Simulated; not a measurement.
## Bands by layer and vacuum level of bilayer T-CdCl2

Aim: the bands that angle-resolved photoemission would see on bilayer T-CdCl2, and the vacuum level.

Program: an electronic-structure code. Level of theory: DFT, PBEsol, plane-wave PAW, default files, scalar-relativistic, in the first sound run; inputs show where later runs differ. Results are calculated unless marked as measured.

## 1. Starting point

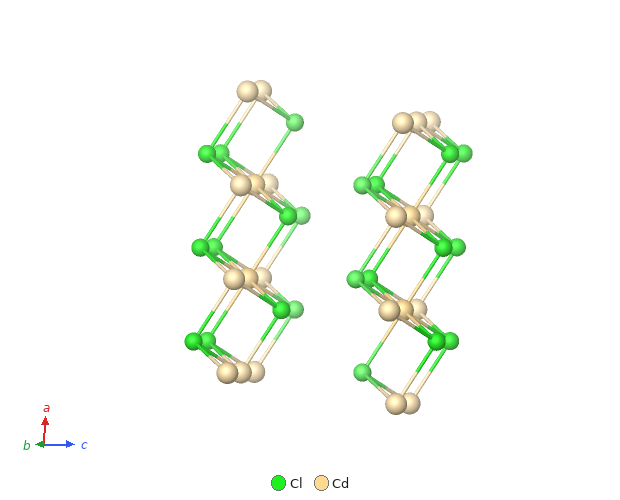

Start, viewed from the side, with the c axis across the page; chlorine green, cadmium orange. 2×1×1 cells are drawn. Some periodic images of atoms are drawn too.

The cell holds 6 atoms: 4 Cl and 2 Cd. Its edges and angles: a = 3.850 Å, b = 3.850 Å, c = 23.730 Å, α = 90.0°, β = 90.0°, γ = 120.0°. It derives from CdCl2. How the cell was made: sheets cut from a layered crystal; 2 sheets. Regions: L1, 1 atom (1 Cl); L2, 1 atom (1 Cd); L3, 1 atom (1 Cl); rest, 3 atoms (2 Cl and 1 Cd). Vacuum lies along c.

## 2. Relaxing the atoms

Levels and vacuum steps follow bond lengths, so the atoms are relaxed first. A dispersion term is on, which sets the spacing of the sheets.

File input.yaml:

```yaml
crystal:
  lattice:
    - [3.85, 0.0, 0.0]
    - [-1.925, 3.334197805, 0.0]
    - [0.0, 0.0, 23.73]
  atoms:
    - { symbol: Cl, position: [0.0, 0.0, 0.683944374] }
    - { symbol: Cd, position: [0.333333333, 0.666666667, 0.622629583] }
    - { symbol: Cl, position: [0.666666667, 0.333333333, 0.561314791] }
    - { symbol: Cl, position: [0.333333333, 0.666666667, 0.438685209] }
    - { symbol: Cd, position: [0.666666667, 0.333333333, 0.377370417] }
    - { symbol: Cl, position: [0.0, 0.0, 0.316055626] }
kpoints:
  mp_grid: { grid: [6, 6, 1] }
scf:
  occupations: { method: fermi_dirac, width: 0.02 }
  n_extra_bands: 8
hamiltonian:
  xc: pbesol
  pseudopotentials: { kind: paw }
  dispersion: d3bj
output:
  forces: true
  write_potential: true
  volumetric_format: []
relax:
  f_tol: 0.03
  max_steps: 45
  cell: { fix: [c, alpha, beta] }
```

Started as:

```
$ dft run input.yaml --threads 4 --pin off --max-ram 12288MiB --backend cpu --events-out ev --progress --plain --runs-dir out
```

Numbers of over 12 decimals in the logs are rounded to 6 here.

Output:

```text
scf.n_extra_bands = 8 over 34 filled bands (N_el = 68.0): the run solves 42 bands
Engine: dft, x86_64-unknown-linux-gnu
Pseudopotentials: kind: paw
Pseudopotential: Cl, paw, valence charge 7, recommended cutoff 420 eV (normal), Cl.paw
Pseudopotential: Cd, paw, valence charge 20, recommended cutoff 420 eV (normal), Cd.paw
Functional definition: PBEsol
  exchange = pbesol_x
  correlation = pbesol_c
Crystal: 6 atoms, lattice volume = 304.614 Å³
Basis set: ecut = 420 eV, 5971 PW (Γ), exchange–correlation on 54×54×320 points (8 copies of the dense FFT grid, shifted against one another)
Bands: 42, of which v1, the nominal top of the filled ones, is band 34 counted from 1 (33 counted from 0)
Symmetry: 12 space group operations
Space group: P-3m1 (ITA 164), of the structure as read, at distance tolerance 6.7e-5 Å
k-points: 7 of 36
Non-local potential: Cl, projectors of the file, l = 0: 2, l = 1: 2, l = 2: 2
Non-local potential: Cd, projectors of the file, l = 0: 3, l = 1: 2, l = 2: 2, l = 3: 1
PAW form: soft (Blöchl's): semilocal exchange-correlation on the pseudo side does not see the compensation charge
PAW frozen core: Cl, regenerated for the run's functional, and the local potential with it (the file was generated under x = pbe(κ = 0.804, μ = 0.219515), c = pbe(β = 0.066725))
PAW frozen core: Cd, regenerated for the run's functional, and the local potential with it (the file was generated under x = pbe(κ = 0.804, μ = 0.219515), c = pbe(β = 0.066725))
PAW one-centre angular grid: Cl, 110 points (default); XC on 64 Gauss nodes
PAW one-centre angular grid: Cd, 590 points (default); XC on 64 Gauss nodes
Initial density: superposition of atomic densities (neutral atoms: chi_scale 0, normalization atom), corrected by the library's trained network
Initial wavefunctions: pseudopotential atomic-orbital guess
Functional: x = pbesol(κ = 0.804, μ = 0.123457), c = pbesol(β = 0.046)
SCF iter   1: F=—  HF=-20618.823582 eV  |F-HF|=—  |Δ(HF+E_count)|=         —  Δρ=3.62e-3  dr2=5.49e-2  ethr=1.77e-3  ⟨swp⟩=13.0  Hψ=1604  notcnv=0  defer=1
preconditioner: auto → Resta (q_TF=auto, 2.125 Å⁻¹)  ε∞=2.5  [insulator: Δε(μ)=3.560 eV  Ē_g=12.378 eV  σ=0.020 eV  W_gap=1.00  n_scr=58 (ndim 8)  ℏωp=15.3 eV  f_vac=0.527  D(μ)=0.00/eV (n_scr^D=0)  ε∞_Penn≈2.5  vacuum switching on, ρ_ref=1.1e-2 e/Å³]
SCF iter   2: F=—  HF=-20618.807263 eV  |F-HF|=—  |Δ(HF+E_count)|=   1.63e-2  Δρ=1.13e-3  dr2=4.30e-3  ethr=8.07e-5  ⟨swp⟩=2.7  Hψ=547  notcnv=0  defer=24
SCF iter   3: F=—  HF=-20618.806500 eV  |F-HF|=—  |Δ(HF+E_count)|=   7.63e-4  Δρ=3.43e-4  dr2=2.65e-4  ethr=6.32e-6  ⟨swp⟩=2.1  Hψ=385  notcnv=0  defer=24
SCF iter   4: F=—  HF=-20618.806567 eV  |F-HF|=—  |Δ(HF+E_count)|=   6.77e-5  Δρ=8.58e-5  dr2=5.99e-5  ethr=3.89e-7  ⟨swp⟩=2.0  Hψ=355  notcnv=0  defer=24
SCF iter   5: F=—  HF=-20618.806614 eV  |F-HF|=—  |Δ(HF+E_count)|=   4.71e-5  Δρ=2.51e-5  dr2=2.94e-6  ethr=8.82e-8  ⟨swp⟩=2.0  Hψ=344  notcnv=0  defer=24
SCF iter   6: F=—  HF=-20618.806617 eV  |F-HF|=—  |Δ(HF+E_count)|=   2.13e-6  Δρ=8.10e-6  dr2=1.91e-7  ethr=4.32e-9  ⟨swp⟩=2.0  Hψ=441  notcnv=0  defer=24
SCF iter   7: F=-20618.806617 eV  HF=-20618.806617 eV  |F-HF|=2.00e-9  |Δ(HF+E_count)|=   2.64e-7  Δρ=1.97e-6  dr2=9.26e-9  ethr=1.47e-10  ⟨swp⟩=9.1  Hψ=1916  notcnv=0
SCF 1 converged in 7 iterations: F = -20618.806617 eV  dr2 = 9.26e-9
  greatest PAW one-centre occupation: 1.000 electrons in one spin orbital (limit 2), on the Cd atom at site 4 (counted from 0), in its partial waves of l = 0
relax step   1: F+E_penalty+E_count = -20618.80661689 eV  Δ(F+E_penalty+E_count) = +0.000e0 eV  max|allowed force component| = 2.996e-1 eV/Å  Δτ_max = 0.0000 Å  P = -1.199 GPa  Ω = 304.614 Å³  fix = [c, alpha, beta]  reactions: c -1.020 GPa  (7 SCF iters, dr2 threshold 1.00e-7 eV, accepted)
Crystal: 6 atoms, lattice volume = 295.453 Å³
Basis set: ecut = 420 eV, 5767 PW (Γ), exchange–correlation on 54×54×320 points (8 copies of the dense FFT grid, shifted against one another)
Initial density: handed on by an earlier stage of this run
Initial wavefunctions: those handed on with the density
iter 1 solved again at ethr=7.58e-5 eV; its pass at ethr=3.10e-3 eV (dr2=5.15e-2 eV) is discarded
SCF iter   1: F=—  HF=-20618.857808 eV  |F-HF|=—  |Δ(HF+E_count)|=         —  Δρ=4.65e-3  dr2=5.11e-2  ethr=7.58e-5  ⟨swp⟩=3.3  Hψ=1601  notcnv=0
preconditioner: auto → Resta (q_TF=auto, 2.136 Å⁻¹)  ε∞=2.5  [insulator: Δε(μ)=3.849 eV  Ē_g=12.710 eV  σ=0.020 eV  W_gap=1.00  n_scr=58 (ndim 8)  ℏωp=15.6 eV  f_vac=0.537  D(μ)=0.00/eV (n_scr^D=0)  ε∞_Penn≈2.5  vacuum switching on, ρ_ref=1.2e-2 e/Å³]
SCF iter   2: F=—  HF=-20618.850734 eV  |F-HF|=—  |Δ(HF+E_count)|=   7.07e-3  Δρ=2.57e-3  dr2=1.33e-2  ethr=7.52e-5  ⟨swp⟩=2.9  Hψ=426  notcnv=0
SCF iter   3: F=—  HF=-20618.850087 eV  |F-HF|=—  |Δ(HF+E_count)|=   6.47e-4  Δρ=4.17e-4  dr2=5.01e-4  ethr=1.95e-5  ⟨swp⟩=3.0  Hψ=519  notcnv=0
SCF iter   4: F=—  HF=-20618.850105 eV  |F-HF|=—  |Δ(HF+E_count)|=   1.87e-5  Δρ=1.14e-4  dr2=2.84e-5  ethr=7.36e-7  ⟨swp⟩=2.0  Hψ=463  notcnv=0
SCF iter   5: F=—  HF=-20618.850112 eV  |F-HF|=—  |Δ(HF+E_count)|=   6.92e-6  Δρ=3.67e-5  dr2=2.71e-6  ethr=4.18e-8  ⟨swp⟩=2.0  Hψ=518  notcnv=0
SCF iter   6: F=-20618.850114 eV  HF=-20618.850114 eV  |F-HF|=1.97e-7  |Δ(HF+E_count)|=   1.37e-6  Δρ=7.80e-6  dr2=1.59e-7  ethr=8.82e-10  ⟨swp⟩=10.1  Hψ=2172  notcnv=0
SCF 2 converged in 6 iterations: F = -20618.850114 eV  dr2 = 1.59e-7
relax step   2: F+E_penalty+E_count = -20618.85011397 eV  Δ(F+E_penalty+E_count) = -4.350e-2 eV  max|allowed force component| = 2.179e-1 eV/Å  Δτ_max = 0.1820 Å  P = +0.493 GPa  Ω = 295.453 Å³  energy of the carried Pulay correction = +4.663e-4 eV  fix = [c, alpha, beta]  reactions: c +0.685 GPa  (6 SCF iters, dr2 threshold 6.00e-7 eV, accepted)
Crystal: 6 atoms, lattice volume = 294.787 Å³
iter 1 solved again at ethr=1.24e-5 eV; its pass at ethr=3.10e-3 eV (dr2=8.41e-3 eV) is discarded
SCF iter   1: F=—  HF=-20618.866893 eV  |F-HF|=—  |Δ(HF+E_count)|=         —  Δρ=1.73e-3  dr2=8.23e-3  ethr=1.24e-5  ⟨swp⟩=2.9  Hψ=1418  notcnv=0
preconditioner: auto → Resta (q_TF=auto, 2.137 Å⁻¹)  ε∞=2.5  [insulator: Δε(μ)=3.785 eV  Ē_g=12.591 eV  σ=0.020 eV  W_gap=1.00  n_scr=58 (ndim 8)  ℏωp=15.6 eV  f_vac=0.531  D(μ)=0.00/eV (n_scr^D=0)  ε∞_Penn≈2.5  vacuum switching on, ρ_ref=1.1e-2 e/Å³]
SCF iter   2: F=—  HF=-20618.865413 eV  |F-HF|=—  |Δ(HF+E_count)|=   1.48e-3  Δρ=9.19e-4  dr2=1.74e-3  ethr=1.21e-5  ⟨swp⟩=2.0  Hψ=409  notcnv=0
SCF iter   3: F=—  HF=-20618.865240 eV  |F-HF|=—  |Δ(HF+E_count)|=   1.73e-4  Δρ=1.97e-4  dr2=1.31e-4  ethr=2.56e-6  ⟨swp⟩=2.7  Hψ=483  notcnv=0
SCF iter   4: F=—  HF=-20618.865288 eV  |F-HF|=—  |Δ(HF+E_count)|=   4.82e-5  Δρ=4.89e-5  dr2=7.95e-6  ethr=1.92e-7  ⟨swp⟩=2.9  Hψ=465  notcnv=0
SCF iter   5: F=—  HF=-20618.865289 eV  |F-HF|=—  |Δ(HF+E_count)|=   8.44e-7  Δρ=1.78e-5  dr2=9.30e-7  ethr=1.17e-8  ⟨swp⟩=2.0  Hψ=438  notcnv=0
SCF iter   6: F=-20618.865289 eV  HF=-20618.865289 eV  |F-HF|=5.53e-10  |Δ(HF+E_count)|=   4.05e-7  Δρ=5.30e-6  dr2=7.32e-8  ethr=8.82e-10  ⟨swp⟩=10.1  Hψ=1975  notcnv=0
SCF 3 converged in 6 iterations: F = -20618.865289 eV  dr2 = 7.32e-8
relax step   3: F+E_penalty+E_count = -20618.86528904 eV  Δ(F+E_penalty+E_count) = -1.518e-2 eV  max|allowed force component| = 3.163e-2 eV/Å  Δτ_max = 0.0779 Å  P = -0.070 GPa  Ω = 294.787 Å³  energy of the carried Pulay correction = +5.007e-4 eV  fix = [c, alpha, beta]  reactions: c -0.016 GPa  (6 SCF iters, dr2 threshold 6.00e-7 eV, accepted)
[...]
relax step   4: F+E_penalty+E_count = -20618.86576457 eV  Δ(F+E_penalty+E_count) = -4.755e-4 eV  max|allowed force component| = 1.795e-2 eV/Å  Δτ_max = 0.0094 Å  P = -0.044 GPa  Ω = 294.390 Å³  energy of the carried Pulay correction = +5.213e-4 eV  fix = [c, alpha, beta]  reactions: c -0.007 GPa  (5 SCF iters, dr2 threshold 6.25e-8 eV, accepted)
[...]
relax step   5: F+E_penalty+E_count = -20618.86613622 eV  Δ(F+E_penalty+E_count) = -3.716e-4 eV  max|allowed force component| = 1.507e-3 eV/Å  Δτ_max = 0.0175 Å  P = +0.007 GPa  Ω = 293.378 Å³  energy of the carried Pulay correction = +5.739e-4 eV  fix = [c, alpha, beta]  reactions: c +0.002 GPa  (6 SCF iters, dr2 threshold 9.80e-9 eV, accepted)
Initial wavefunctions: pseudopotential atomic-orbital guess (no wavefunctions were taken with the density)
iter 1 solved again at ethr=3.09e-7 eV; its pass at ethr=3.10e-3 eV (dr2=2.10e-4 eV) is discarded
SCF iter   1: F=—  HF=-20618.865449 eV  |F-HF|=—  |Δ(HF+E_count)|=         —  Δρ=4.16e-5  dr2=8.28e-7  ethr=3.09e-7  ⟨swp⟩=4.4  Hψ=2456  notcnv=0
preconditioner: auto → Resta (q_TF=auto, 2.138 Å⁻¹)  ε∞=2.5  [insulator: Δε(μ)=3.787 eV  Ē_g=12.613 eV  σ=0.020 eV  W_gap=1.00  n_scr=58 (ndim 8)  ℏωp=15.6 eV  f_vac=0.530  D(μ)=0.00/eV (n_scr^D=0)  ε∞_Penn≈2.5  vacuum switching on, ρ_ref=1.2e-2 e/Å³]
SCF iter   2: F=—  HF=-20618.865500 eV  |F-HF|=—  |Δ(HF+E_count)|=   5.04e-5  Δρ=1.89e-5  dr2=2.17e-7  ethr=1.22e-9  ⟨swp⟩=2.4  Hψ=556  notcnv=0
SCF iter   3: F=—  HF=-20618.865500 eV  |F-HF|=—  |Δ(HF+E_count)|=   1.19e-7  Δρ=5.32e-6  dr2=1.49e-8  ethr=3.19e-10  ⟨swp⟩=2.0  Hψ=372  notcnv=0
SCF iter   4: F=—  HF=-20618.865500 eV  |F-HF|=—  |Δ(HF+E_count)|=   7.01e-9  Δρ=4.25e-7  dr2=1.24e-10  ethr=2.19e-11  ⟨swp⟩=2.0  Hψ=521  notcnv=0
SCF iter   5: F=-20618.865500 eV  HF=-20618.865500 eV  |F-HF|=5.82e-11  |Δ(HF+E_count)|=  2.36e-10  Δρ=1.21e-7  dr2=1.60e-11  ethr=1.00e-12  ⟨swp⟩=10.0  Hψ=1586  notcnv=0
the search or the solves at the SCF's close seem to have found levels that the self-consistency loop had missed (the run counts 1). By its estimate they hold under 1e-12 electrons; where the run keeps them, the occupations were computed again with them
SCF 6 converged in 5 iterations: F = -20618.865500 eV  dr2 = 1.60e-11
relax step   6: F+E_penalty+E_count = -20618.86549989 eV  Δ(F+E_penalty+E_count) = +6.363e-4 eV  max|allowed force component| = 1.610e-3 eV/Å  Δτ_max = 0.0000 Å  P = +0.008 GPa  Ω = 293.378 Å³  fix = [c, alpha, beta]  reactions: c +0.002 GPa  stress off target by 1.06e-2 GPa on what of the cell is left free  SCF on the basis re-selected at this cell (its energy is not comparable with the rows above)  (5 SCF iters)
basis re-selected at this cell: Δ(F+E_penalty+E_count) = +6.363e-4 eV, ΔP = +0.001 GPa vs the last step (what re-selecting the basis moved, of the pressure what is left beyond the Pulay correction that the steps carried, after the strain that the cell walked since its last selection, with what the two solves' SCF thresholds leave and, on support functions, any second-order correction that the steps lacked; it is no m [...]
SCF converged after 5 iterations
Free energy (F): -20618.865500 eV
Harris-Foulkes:  -20618.865500 eV  (|F-HF|=5.82e-11)
Internal energy: -20618.865500 eV  (E = F + TS)
E sigma→0 (E₀):  -20618.865500 eV
Fermi energy:    -0.020931 eV
--- Per-component energies (eV) ---
  E_band       = -1529.464062
  E_kinetic    = 1652.679387
  E_local      = -51244.035461  (includes V_loc(G=0)·N_el)
  E_nonlocal   = 193.195766
  E_hartree    = 24933.653447
  E_xc         = -772.692773
  E_vxc        = -924.757782  (∫ρ·V_xc dr)
  E_paw        = -10598.325693  (= ΣΔE_a)
  E_vpaw       = -1073.852809  (= ΣTr[D̂ρ^β])
  E_aug_tail   = 0.000399  (compensation charges beyond the density's cutoff)
  E_ewald      = 15216.683810
  E_disp       = -1.022030  (pairwise vdW)
  E_core_change = 0.997648  (= ΣΔE_core)
  E_smearing   = -0.000000  (= −TS)
  E_closure    = -0.000000  (closes the sum)
  Σ components = -20618.865500   (vs F -20618.865500, Δ=0.00e0)
--- Forces (eV/Å), atoms counted from 1 ---
  atom   1  Cl     0.00000000    -0.00000000     0.00160970
  atom   2  Cd     0.00000000    -0.00000000     0.00004867
  atom   3  Cl    -0.00000000     0.00000000     0.00006876
  atom   4  Cl    -0.00000000    -0.00000000    -0.00006876
  atom   5  Cd     0.00000000     0.00000000    -0.00004867
  atom   6  Cl    -0.00000000     0.00000000    -0.00160970
  max |Σ_I F_I| component: 6.48e-17 eV/Å
--- Stress (GPa, compression-positive) ---
        0.010644       0.000000       0.000000
       -0.000000       0.010644       0.000000
        0.000000       0.000000       0.002465
  P = ⅓ Tr σ = 0.0079 GPa (0.079 kbar)
--- Band table (eV; the first three rows and the last of 7) ---
  k-point 0: bands = [... 30 lower, -2.0017, -2.0017, -1.9309, -1.9309, 1.8561, 2.4783, 4.1539, 4.2162, ... 4 higher]
  k-point 1: bands = [... 30 lower, -2.5163, -2.1694, -2.0604, -1.9594, 2.6156, 2.9470, 4.9386, 5.0882, ... 4 higher]
  k-point 2: bands = [... 30 lower, -2.5211, -2.1216, -2.0576, -1.9761, 3.0037, 3.1952, 4.8538, 5.3404, ... 4 higher]
  k-point 6: bands = [... 30 lower, -2.4281, -2.3251, -2.3251, -2.2193, 3.5056, 3.5056, 6.1605, 6.4083, ... 4 higher]
--- Relaxed structure (5 steps of the walk, 5 accepted, 1 SCFs on fresh bases) ---
  F+E_penalty+E_count = -20618.86549989 eV   max|allowed force component| = 1.610e-3 eV/Å   (the final SCF, on the basis selected at the relaxed cell)
  cell:  # Å, volume = 293.3777 Å³
    - [3.778325, 0, 0]
    - [-1.889163, 3.272126, 0]
    - [0, 0, 23.73]
  atoms:
    - { symbol: Cl, position: [0, 0, 0.680690] }
    - { symbol: Cd, position: [0.333333, 0.666667, 0.619795] }
    - { symbol: Cl, position: [0.666667, 0.333333, 0.559384] }
    - { symbol: Cl, position: [0.333333, 0.666667, 0.440616] }
    - { symbol: Cd, position: [0.666667, 0.333333, 0.380205] }
    - { symbol: Cl, position: [0, 0, 0.319310] }
```

It took 6.4 s on 4 threads of Intel Xeon Platinum 8488C (Sapphire Rapids), shared host; peak memory 0.74 GiB; 23 s of CPU time.

Step by step:

| step | energy less that of the first step (eV) | largest force component (eV/Å) | pressure (GPa) | volume (Å³) |
| --- | --- | --- | --- | --- |
| 1 | 0.0000 | 0.2996 | -1.20 | 304.61 |
| 2 | -0.0435 | 0.2179 | 0.49 | 295.45 |
| 3 | -0.0587 | 0.0316 | -0.07 | 294.79 |
| 4 | -0.0591 | 0.0180 | -0.04 | 294.39 |
| 5 | -0.0595 | 0.0015 | 0.01 | 293.38 |
| 6* | -0.0589 | 0.0016 | 0.01 | 293.38 |

Relaxation steps marked * repeat the geometry before them on a plane-wave basis chosen anew for their cell, so energy and pressure can jump there.

Forces are held to the 12 operations that the run works with; a distortion that breaks them can't arise in this run.

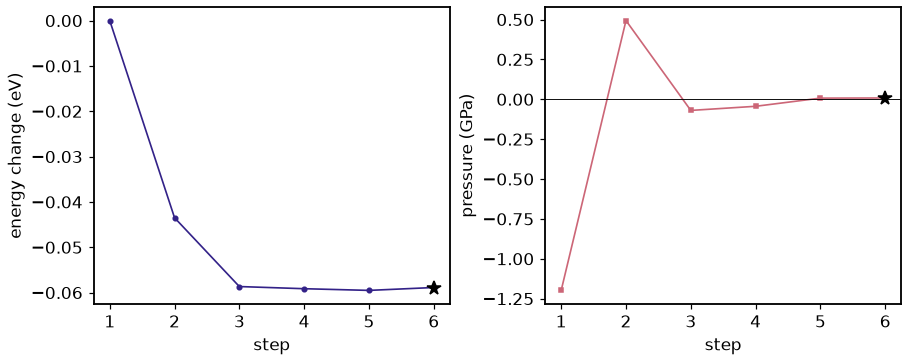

Energy and pressure along the relaxation. Stars mark steps on a basis chosen anew.

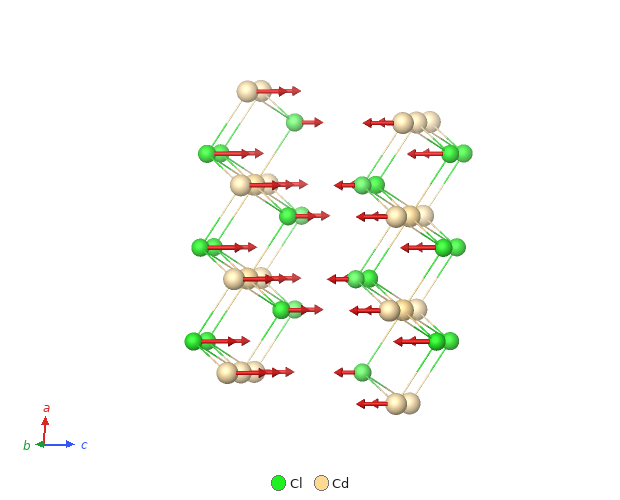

Displacements in the relaxation, exaggerated, measured against the changing cell; the longest in the cell stands for 0.08 Å. 2×1×1 cells are drawn. Some periodic images of atoms are drawn too.

| cell as run | before | after | change |
| --- | --- | --- | --- |
| a (Å) | 3.850 | 3.778 | -1.9 % |
| b (Å) | 3.850 | 3.778 | -1.9 % |

The atoms that moved most (Å, along periodic axes as changes of fractional coordinates times the final cell, across vacuum about the mean position):

| atom | dx | dy | dz | length |
| --- | --- | --- | --- | --- |
| Cl1 | 0.000 | 0.000 | -0.077 | 0.077 |
| Cl6 | 0.000 | 0.000 | 0.077 | 0.077 |
| Cd5 | 0.000 | 0.000 | 0.067 | 0.067 |
| Cd2 | 0.000 | 0.000 | -0.067 | 0.067 |
| Cl4 | 0.000 | 0.000 | 0.046 | 0.046 |
| Cl3 | 0.000 | 0.000 | -0.046 | 0.046 |

Final coordinates:

```xyz
6
Lattice="3.7783 0.0000 0.0000 -1.8892 3.2721 0.0000 0.0000 0.0000 23.7300" Properties=species:S:1:pos:R:3
Cl    0.0000    0.0000   16.1528
Cd    0.0000    2.1814   14.7077
Cl    1.8892    1.0907   13.2742
Cl    0.0000    2.1814   10.4558
Cd    1.8892    1.0907    9.0223
Cl    0.0000    0.0000    7.5772
```

Numbers from this step:

```
free energy                                                         : -20618.8655 eV
Fermi energy                                                        : -0.02093 eV
symmetry operations                                                 : 12
pressure                                                            : 0.007917 GPa
gap on the k-mesh                                                   : 3.787 eV
ionisation potential, upper face                                    : 7.866 eV
upper vacuum level less the lowest empty level (Kohn–Sham affinity) : 4.079 eV
ionisation potential, lower face                                    : 7.866 eV
```

The relaxation ends with a largest force component of 0.0016 eV/Å.

(Part 1 of 3 ends here.)

[Logs are printed without paths, hosts, clocks, repeated set-up lines and the standing remarks that a program may print on its own settings, such as how far it seeks lower states.]

[Hosts, paths, dates, database ids (printed as entryN), source tags and the programs' standing remarks are cut or masked in the printed files.]

[Maps of the electrostatic potential energy from the program leave out the sawtooth potential of an applied field or a dipole correction, so their vacuum need not be flat; work functions include it.]
